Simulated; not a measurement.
# The band structure of TiS₂

TiS₂ in the trigonal space group P3̄m1; a = 3.412 Å and c = 5.695 Å. These bands were taken from a PBE calculation by the program (a plane-wave cutoff of 420 eV and 15 × 15 × 8 k-points). Dots are the computed points. Zero is the Fermi level.

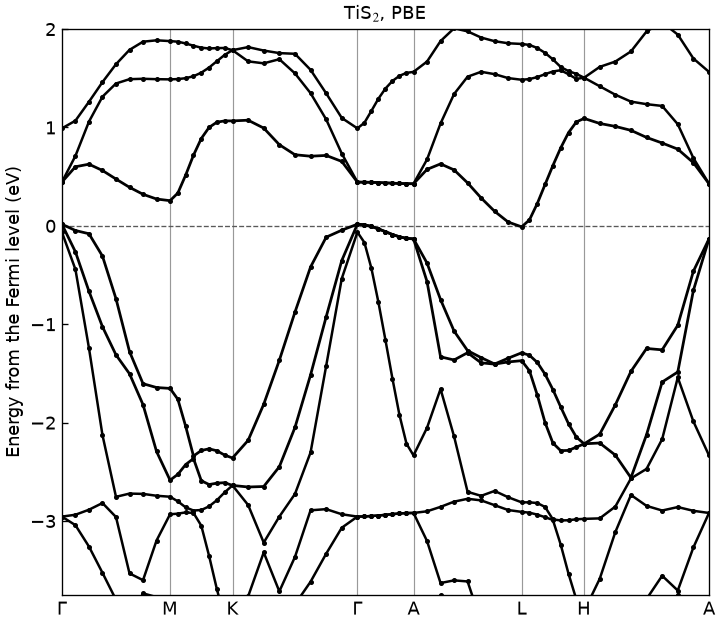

There is no gap: three bands pass through the Fermi level on the path. The bands overlap by only 0.03 eV, and PBE tends to make gaps too small, so the real material may have a small gap. The lowest of them runs from −2.65 eV between K and Γ (about 13 % of the way from K) to 0.02 eV at Γ. Another, higher up, runs from −2.36 eV at K to 0.02 eV at Γ.

What the underlying runs cost (PBE, TiS2, 3 atoms, k-mesh 15×15×8, cutoff 420 eV), all on 4 threads of Arm Neoverse V2, shared host:

| run | dense mesh | wall time |
| --- | --- | --- |
| SCF | – | 2.3 s |
| SCF, dense-mesh levels and bands, from a saved state | 18×18×8 | 3.9 s |
